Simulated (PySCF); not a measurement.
**Run report: H$_{2}$O, single-point calculation**

The run: single-point calculation of H$_{2}$O, SMILES O. Method and program: LC-VV10/6-311++G**, RKS (PySCF 2.14.0).

The geometry comes from this level: embedded from SMILES, force field.

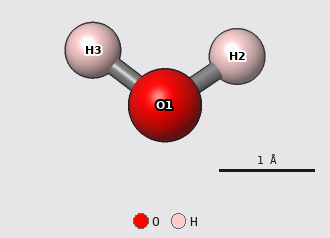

**Figure 1.** The structure as given in the input (ball-and-stick view, seen at a tilt; atoms are numbered from 1 in the order of the input).

## Input file (run.py)
```python
# O
from pyscf import gto, dft
from rdkit import Chem
from rdkit.Chem import AllChem

rd = Chem.AddHs(Chem.MolFromSmiles('O'))
AllChem.EmbedMolecule(rd, randomSeed=964)
if AllChem.MMFFOptimizeMolecule(rd) < 0:
    AllChem.UFFOptimizeMolecule(rd)
xyz = rd.GetConformer().GetPositions()
geom = [(a.GetSymbol(), tuple(x)) for a, x in zip(rd.GetAtoms(), xyz)]
for s, x in geom:
    print('%-2s %12.6f %12.6f %12.6f' % (s, *x))

mol = gto.Mole()
mol.atom = geom
mol.verbose = 4
mol.basis = '6-311++g**'
mol.max_memory = 1860
mol.charge = 0
mol.symmetry = True
mol.cart = True
mol.build()

ks = dft.RKS(mol, xc='lc-vv10')
ks = ks.density_fit(auxbasis='cc-pvtz-jkfit')
ks.nlcgrids.level = 1
ks.kernel()

etot = ks.e_tot
print(f'total energy: {etot:.8f} hartree')
ks.analyze()
```

Hardware: 1 thread of Intel Xeon @ 2.50GHz (Skylake/Cascade Lake), 64 GiB of memory available, shared host.

Launched with:
```bash
OMP_NUM_THREADS=1 python run.py
```

## Log
```
O      0.009193     0.397709     0.000000
H     -0.767861    -0.181211     0.000000
H      0.758667    -0.216498     0.000000

PySCF version 2.14.0

[INPUT] num. atoms = 3
[INPUT] num. electrons = 10
[INPUT] charge = 0
[INPUT] spin (= nelec alpha-beta = 2S) = 0
[INPUT] symmetry True subgroup None
[INPUT] Mole.unit = angstrom
[INPUT] Cartesian GTO integrals (6d 10f)
[INPUT] Symbol           X                Y                Z      unit          X                Y                Z       unit  Magmom
[INPUT]  1 O      0.009193448486   0.397708701900   0.000000000000 AA    0.017373099779   0.751560523946   0.000000000000 Bohr   0.0
[INPUT]  2 H     -0.767860608441  -0.181210815567   0.000000000000 AA   -1.451046251795  -0.342438812231   0.000000000000 Bohr   0.0
[INPUT]  3 H      0.758667159955  -0.216497886333   0.000000000000 AA    1.433673152016  -0.409121711716   0.000000000000 Bohr   0.0

nuclear repulsion = 9.08426720579758
point group symmetry = C2v
symmetry origin: [0.01216117 0.52609237 0.        ]
symmetry axis x: [-0. -0. -1.]
symmetry axis y: [ 0.99973294 -0.02310961  0.        ]
symmetry axis z: [0.02310961 0.99973294 0.        ]
num. orbitals of irrep A1 = 18
num. orbitals of irrep A2 = 2
num. orbitals of irrep B1 = 6
num. orbitals of irrep B2 = 11
number of shells = 20
number of NR pGTOs = 54
number of NR cGTOs = 37
basis = 6-311++g**
ecp = {}

******** <class 'pyscf.df.df_jk.DFSymAdaptedRKS'> ********
method = DFSymAdaptedRKS
initial guess = minao
damping factor = 0
level_shift factor = 0
DIIS = <class 'pyscf.scf.diis.CDIIS'>
diis_start_cycle = 1
diis_space = 8
diis_damp = 0
SCF conv_tol = 1e-09
SCF conv_tol_grad = None
SCF max_cycles = 50
direct_scf = False
XC library pyscf.dft.libxc version 7.0.0
    S. Lehtola, C. Steigemann, M. J.T. Oliveira, and M. A.L. Marques.,  SoftwareX 7, 1–5 (2018)
XC functionals = lc-vv10
radial grids:
    Treutler-Ahlrichs [JCP 102, 346 (1995); DOI:10.1063/1.469408] (M4) radial grids

becke partition: Becke, JCP 88, 2547 (1988); DOI:10.1063/1.454033
pruning grids: <function nwchem_prune>
grids dens level: 3
symmetrized grids: True
atomic radii adjust function: <function treutler_atomic_radii_adjust>
** Following is NLC and NLC Grids **
NLC functional = lc-vv10
radial grids:
    Treutler-Ahlrichs [JCP 102, 346 (1995); DOI:10.1063/1.469408] (M4) radial grids

becke partition: Becke, JCP 88, 2547 (1988); DOI:10.1063/1.454033
pruning grids: <function nwchem_prune>
grids dens level: 1
symmetrized grids: True
atomic radii adjust function: <function treutler_atomic_radii_adjust>
small_rho_cutoff = 0
Freeze 0 electrons in irreps []
    10 free electrons in irreps A1 A2 B1 B2
Set gradient conv threshold to 3.16228e-05
Initial guess from minao.
tot grids = 33704
tot grids = 10128
Create RSH-DF object <pyscf.df.df.DF object> for omega=0.45
******** <class 'pyscf.df.df.DF'> ********
auxbasis = auxmol.basis = cc-pvtz-jkfit
init E= -76.2060067968114
HOMO (B1) = -0.474510484170584  LUMO (A1) = 0.0147345537784318  gap/eV = 13.31304
cycle= 1 E= -76.3104902169913  delta_E= -0.104  |g|= 0.595  |ddm|= 0.927
HOMO (B1) = -0.324488727649028  LUMO (A1) = 0.0429086824364653  gap/eV = 9.99739
cycle= 2 E= -76.3203922719234  delta_E= -0.0099  |g|= 0.59  |ddm|= 0.518
HOMO (B1) = -0.457646217035462  LUMO (A1) = 0.0390592801616059  gap/eV = 13.51605
cycle= 3 E= -76.3729739468403  delta_E= -0.0526  |g|= 0.0291  |ddm|= 0.231
HOMO (B1) = -0.451960969206916  LUMO (A1) = 0.041005739807261  gap/eV = 13.41431
cycle= 4 E= -76.3731079266499  delta_E= -0.000134  |g|= 0.00549  |ddm|= 0.0184
HOMO (B1) = -0.452558451269437  LUMO (A1) = 0.0411142588991886  gap/eV = 13.43352
cycle= 5 E= -76.3731186587193  delta_E= -1.07e-05  |g|= 0.000731  |ddm|= 0.0096
HOMO (B1) = -0.452534966577147  LUMO (A1) = 0.0411026176890168  gap/eV = 13.43256
cycle= 6 E= -76.3731189534299  delta_E= -2.95e-07  |g|= 8.78e-05  |ddm|= 0.00276
HOMO (B1) = -0.452539607748208  LUMO (A1) = 0.0410991503404432  gap/eV = 13.43259
cycle= 7 E= -76.3731189601496  delta_E= -6.72e-09  |g|= 1.92e-05  |ddm|= 0.000548
HOMO (B1) = -0.452543062323252  LUMO (A1) = 0.0410981949785025  gap/eV = 13.43266
cycle= 8 E= -76.3731189604821  delta_E= -3.33e-10  |g|= 2.61e-06  |ddm|= 0.000107
```

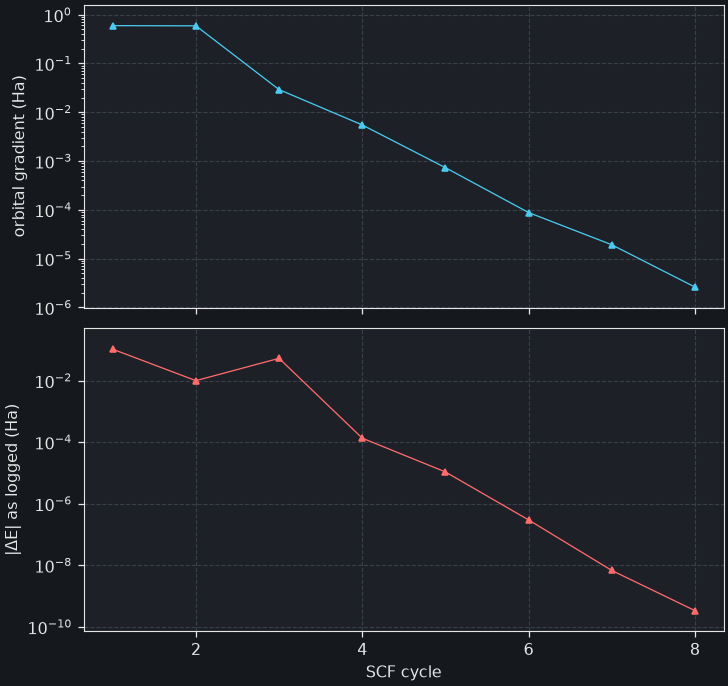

**Figure 2.** Convergence of the self-consistent field: orbital gradient and size of the energy change against the SCF cycle. The residual falls at every step.

```
HOMO (B1) = -0.452542177272959  LUMO (A1) = 0.0410981547025173  gap/eV = 13.43264
Extra cycle  E= -76.3731189604863  delta_E= -4.23e-12  |g|= 1.48e-06  |ddm|= 6.98e-06
converged SCF energy = -76.3731189604863
total energy: -76.37311896 hartree
**** SCF Summaries ****
Total Energy =                         -76.373118960486323
Nuclear Repulsion Energy =               9.084267205797580
One-electron Energy =                 -122.853393651844144
Two-electron Energy =                   37.396007485560233
Two-electron Coulomb Energy =           46.635195714291363
DFT Exchange-Correlation Energy =       -9.239188228731134
HOMO-LUMO gap [eV] =                    13.432637628425645
Wave-function symmetry = A1
occupancy for each irrep:     A1   A2   B1   B2
                               3    0    1    1
**** MO energy ****
MO #1 (A1 #1), energy= -18.9942950481025 occ= 2
MO #2 (A1 #2), energy= -1.16805090291989 occ= 2
MO #3 (B2 #1), energy= -0.670008654109555 occ= 2
MO #4 (A1 #3), energy= -0.527406204445612 occ= 2
MO #5 (B1 #1), energy= -0.452542177272959 occ= 2
MO #6 (A1 #4), energy= 0.0410981547025173 occ= 0
MO #7 (B2 #2), energy= 0.0737824099365406 occ= 0
MO #8 (A1 #5), energy= 0.223513375450387 occ= 0
MO #9 (A1 #6), energy= 0.238314806160713 occ= 0
MO #10 (B1 #2), energy= 0.240232178816949 occ= 0
MO #11 (B2 #3), energy= 0.243073494942071 occ= 0
MO #12 (B2 #4), energy= 0.30451086211148 occ= 0
MO #13 (A1 #7), energy= 0.312991665282915 occ= 0
MO #14 (B2 #5), energy= 0.604954917437675 occ= 0
MO #15 (A1 #8), energy= 0.657313038972241 occ= 0
MO #16 (A1 #9), energy= 1.08874799538963 occ= 0
MO #17 (B1 #3), energy= 1.1315149804448 occ= 0
MO #18 (B2 #6), energy= 1.13691685523368 occ= 0
MO #19 (A1 #10), energy= 1.34433649930482 occ= 0
MO #20 (A2 #1), energy= 1.38626308388255 occ= 0
MO #21 (A1 #11), energy= 1.4194162037641 occ= 0
MO #22 (B1 #4), energy= 1.58877899164586 occ= 0
MO #23 (B2 #7), energy= 1.79989056113941 occ= 0
MO #24 (B2 #8), energy= 2.11276055058242 occ= 0
MO #25 (A1 #12), energy= 2.25002842563852 occ= 0
MO #26 (A1 #13), energy= 2.50594415950407 occ= 0
MO #27 (B2 #9), energy= 2.71438711340956 occ= 0
MO #28 (B1 #5), energy= 3.22376543444169 occ= 0
MO #29 (A2 #2), energy= 3.26284952295042 occ= 0
MO #30 (A1 #14), energy= 3.4312580500679 occ= 0
MO #31 (A1 #15), energy= 3.79169849300166 occ= 0
MO #32 (B2 #10), energy= 4.01645255026603 occ= 0
MO #33 (B1 #6), energy= 5.05164438544071 occ= 0
MO #34 (A1 #16), energy= 5.39136434866702 occ= 0
MO #35 (B2 #11), energy= 5.71194873523852 occ= 0
MO #36 (A1 #17), energy= 6.41783899313262 occ= 0
MO #37 (A1 #18), energy= 55.135926718938 occ= 0
 ** Mulliken pop on meta-lowdin orthogonal AOs  **
 ** Mulliken pop  **
pop of  0  O 1s           1.99992
pop of  0  O 2s           1.63553
pop of  0  O 3s           0.00549
pop of  0  O 4s           0.00129
pop of  0  O 5s           0.00040
pop of  0  O 2px          1.34071
pop of  0  O 2py          1.67546
pop of  0  O 2pz          1.98435
pop of  0  O 3px          0.01054
pop of  0  O 3py          0.00241
pop of  0  O 3pz          0.00808
pop of  0  O 4px          0.00038
pop of  0  O 4py          0.00043
pop of  0  O 4pz          0.00002
pop of  0  O 5px          0.00003
pop of  0  O 5py          0.00032
pop of  0  O 5pz          0.00058
pop of  0  O 3dxx         0.00050
pop of  0  O 3dxy         0.00393
pop of  0  O 3dxz         0.00000
pop of  0  O 3dyy         0.00040
pop of  0  O 3dyz         0.00111
pop of  0  O 3dzz         0.00199
pop of  1  H 1s           0.64222
pop of  1  H 2s           0.00891
pop of  1  H 3s           0.00596
pop of  1  H 4s           0.00016
pop of  1  H 2px          0.00140
pop of  1  H 2py          0.00148
pop of  1  H 2pz          0.00293
pop of  2  H 1s           0.64222
pop of  2  H 2s           0.00891
pop of  2  H 3s           0.00596
pop of  2  H 4s           0.00016
pop of  2  H 2px          0.00139
pop of  2  H 2py          0.00148
pop of  2  H 2pz          0.00293
 ** Mulliken atomic charges  **
charge of    0O =     -0.67388
charge of    1H =      0.33694
charge of    2H =      0.33694
Dipole moment(X, Y, Z, Debye): -0.05211, -2.25425, -0.00000
```

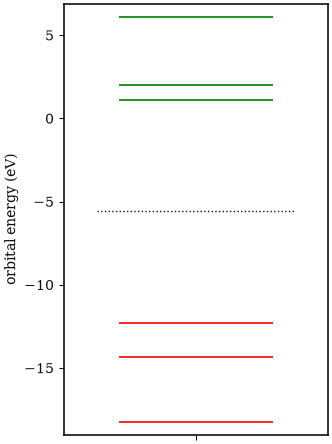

**Figure 3.** Orbital energies near the frontier; the dotted line parts filled from empty levels, and levels within 0.02 eV of each other stand side by side. Highest filled −12.31 eV, lowest empty 1.12 eV, 13.43 eV apart.

## Results in brief

- outcome: converged
- total energy: −76.373119 hartree
- basis functions: 37
- HOMO: −12.31 eV
- LUMO: 1.12 eV
- dipole moment: 2.25 D
- wall time: 8.4 s
- peak memory: 0.21 GiB
